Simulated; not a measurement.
**SiC (singlet): inputs that go wrong at distance Si1–C2 = 4.438 Å**

3 inputs are run for SiC (singlet) as typed; the log has to tell whether the result can be used and what must change.

Computed with an electronic-structure code, Gaussian basis. Level: the settings change from run to run.

30 further runs of the same task are left out: 3 for a known fault of the program, 21 that didn't finish, 6 set aside as unsound or not needed.

**1. What is computed**

The geometry derives from a PBE0/def2-TZVP stationary point (not a proven minimum). One bond is set to the value named and the two fragments are kept rigid.

2 atoms, charge 0, spin multiplicity 1.

Atoms are counted from 1 here; the program's logs count them from 0.

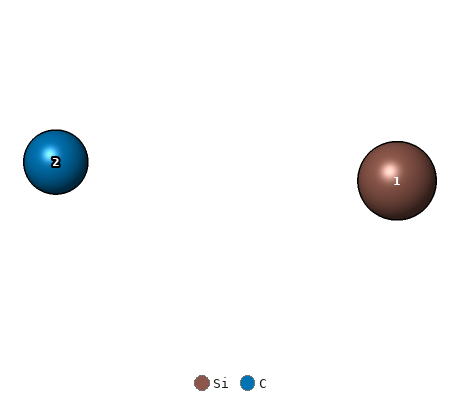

The geometry (silicon brown, carbon blue); atoms are numbered from 1 in the order of the file.

**2. Try 1**

in.yaml

```yaml
crystal:
  periodic: [false, false, false]
  atoms:
    - {symbol: Si, position_ang: [0.000000, 0.000000, 0.000000]}
    - {symbol: C, position_ang: [0.000000, 0.000000, 4.438000]}
basis:
  gaussian: {orbitals: 6-31G, fitting: {mean_field: def2-universal-jkfit}}
correlation: {method: sc_nevpt2, electrons: valence, active_space: {window: {electrons: 8, orbitals: 5}, states: [{multiplicity: 1, weights: [1, 1]}], root: 0}}
output: {forces: true}
```

On the command line:

```
$ dft run in.yaml --threads 1 --pin off --events-out ev --progress --plain --max-ram 2393MiB
```

Standard output:

```text
Functional definition: HF
  name "HF"
  cite "Fock, Z. Phys. 61, 126 (1930) doi:10.1007/BF01340294"
  parent pbe
  exchange = exact_x
  correlation = 0
203 factors; integrals over basis functions are off by at most 2.4e-3 eV
mean field evaluation 1: about -8875.0133 eV, gradient 1.4e1 eV
mean field evaluation 2: about -8861.8594 eV, gradient 4.5e1 eV
mean field evaluation 4: about -8875.3977 eV, gradient 1.4e1 eV
mean field evaluation 8: about -8875.5337 eV, gradient 1.4e1 eV
mean field evaluation 16: about -8880.7162 eV, gradient 9.4e-3 eV
mean field evaluation 32: about -8880.6907 eV, gradient 1.0e-2 eV
mean field evaluation 64: about -8880.7050 eV, gradient 1.2e-1 eV
mean field evaluation 96: about -8880.7112 eV, gradient 3.3e-1 eV
mean field evaluation 128: about -8878.1703 eV, gradient 8.9e0 eV
mean field evaluation 160: about -8876.7781 eV, gradient 5.4e0 eV
mean field -8880.71622708 eV, -326.3603017794 hartree, gradient 1.7e-6 eV, S^2 0.000000; 21 other end points of the search recorded, 0 dependent functions left out; unrestricted orbitals would lower it
reference -8880.71622708 eV, -326.3603017794 hartree; 10, 10 occupied and 12, 12 virtual orbitals, 203 factors
state -8881.46793338 eV, -326.3879264764 hartree
state -8881.46726281 eV, -326.3879018336 hartree
state -8881.46793338 eV, -326.3879264764 hartree; corrected -8882.49671482 eV, -326.4257334971 hartree
state -8881.46726281 eV, -326.3879018336 hartree; corrected -8882.49690985 eV, -326.4257406645 hartree
state -8881.24709277 eV, -326.3798107338 hartree
state -8881.24709277 eV, -326.3798107338 hartree
state -8881.24709277 eV, -326.3798107338 hartree; corrected -8882.37346731 eV, -326.4212042348 hartree
state -8881.24709277 eV, -326.3798107338 hartree; corrected -8882.37346731 eV, -326.4212042348 hartree
state -8881.46793338 eV, -326.3879264764 hartree; corrected -8882.49671482 eV, -326.4257334971 hartree
state -8881.46726281 eV, -326.3879018336 hartree; corrected -8882.49690985 eV, -326.4257406645 hartree
1 active orbitals were swapped for others, from the solution at -8881.24709277 eV, -326.3798107338 hartree to that at -8881.46759806 eV, -326.3879141536 hartree; typed "places" are swapped only where nearly empty or full, and so, without "given_window_search", are "orbital_numbers", "shells" and a window whose orbitals a file names under [Active]
the calculation of the forces begins
Error: an active orbital is full or empty, and SC-NEVPT2 has no forces then: leave it out of the active space
```

It took 0.66 s on 1 thread of Arm Neoverse V2, shared host.

**Diagnosis.** The run stopped with an error. It says: «an active orbital is full or empty, and SC-NEVPT2 has no forces then: leave it out of the active space». Cure: drop the forces, or choose an active space whose orbitals are all partly filled.

**3. Try 2**

in.yaml

```yaml
crystal:
  periodic: [false, false, false]
  atoms:
    - {symbol: Si, position_ang: [0.000000, 0.000000, 0.000000]}
    - {symbol: C, position_ang: [0.000000, 0.000000, 4.438000]}
basis:
  gaussian: {orbitals: def2-mTZVP}
correlation: {method: sc_nevpt2, electrons: valence, active_space: {window: {electrons: 2, orbitals: 2}, states: [{multiplicity: 1, weights: [1, 1]}], root: 2}}
scf: {lower_state_search: full}
```

Launched as before.

Standard output:

```text
Error: the active space averages no state 2, counted from zero
```

Wall time 0.03 s (1 thread of Arm Neoverse V2, shared host).

Diagnosis: The run was refused. The root asked for lies beyond the states averaged. Cure: average more states or name a lower root.

**4. Try 3**

in.yaml

```yaml
crystal:
  periodic: [false, false, false]
  atoms:
    - {symbol: Si, position_ang: [0.000000, 0.000000, 0.000000]}
    - {symbol: C, position_ang: [0.000000, 0.000000, 4.438000]}
basis:
  gaussian: {orbitals: 6-31G}
correlation: {active_space: {ras: {orbitals: [10, 0, 12], electrons: 40, max_holes: 2, max_particles: 2}, fixed_orbitals: true}}
scf: {lower_state_search: light}
output: {forces: true}
```

The command is unchanged.

Standard output:

```text
Functional definition: HF
  name "HF"
  cite "Fock, Z. Phys. 61, 126 (1930) doi:10.1007/BF01340294"
  parent pbe
  exchange = exact_x
  correlation = 0
267 factors; integrals over basis functions are off by at most 2.4e-4 eV
mean field evaluation 1: about -8875.0125 eV, gradient 1.4e1 eV
mean field evaluation 2: about -8875.0119 eV, gradient 1.4e1 eV
mean field evaluation 4: about -8875.5315 eV, gradient 1.4e1 eV
mean field evaluation 8: about -8875.5316 eV, gradient 1.4e1 eV
mean field evaluation 16: about -8880.6909 eV, gradient 3.3e-4 eV
mean field evaluation 32: about -8880.7163 eV, gradient 1.3e-5 eV
mean field evaluation 64: about -8880.6909 eV, gradient 4.8e-2 eV
mean field evaluation 96: about -8880.6908 eV, gradient 1.1e-2 eV
mean field evaluation 128: about -8880.7163 eV, gradient 4.0e-2 eV
mean field evaluation 160: about -8880.7162 eV, gradient 5.2e-2 eV
mean field evaluation 192: about -8880.6063 eV, gradient 1.0e-5 eV
mean field evaluation 224: about -8880.4409 eV, gradient 3.5e0 eV
mean field evaluation 256: about -8875.9104 eV, gradient 2.4e-3 eV
mean field -8880.71626953 eV, -326.3603033396 hartree, gradient 1.3e-6 eV, S^2 0.000000; 20 other end points of the search recorded, 0 dependent functions left out
reference -8880.71626953 eV, -326.3603033396 hartree; 10, 10 occupied and 12, 12 virtual orbitals, 267 factors
Error: 40 electrons in 22 orbitals form no window around the highest filled level of the reference
```

Run time: 0.3 s. Hardware: 1 thread of Arm Neoverse V2, shared host.

Diagnosis: The run stopped with an error. The electron count of the restricted space is wrong. To mend it, count the correlated electrons again.

**5. How the runs ended**

| try | level | ended | cause | time |
| --- | --- | --- | --- | --- |
| 1 | NEVPT2(8,5)/6-31G | stopped by an error | an active orbital is full or empty, and SC-NEVPT2 has no forces then: leave it out of the active space | 0.66 s |
| 2 | NEVPT2(2,2)/def2-mTZVP | refused | the root asked for lies beyond the states averaged | 0.03 s |
| 3 | CISD/6-31G | stopped by an error | the electron count of the restricted space is wrong | 0.3 s |

2 stopped by an error, 1 refused.
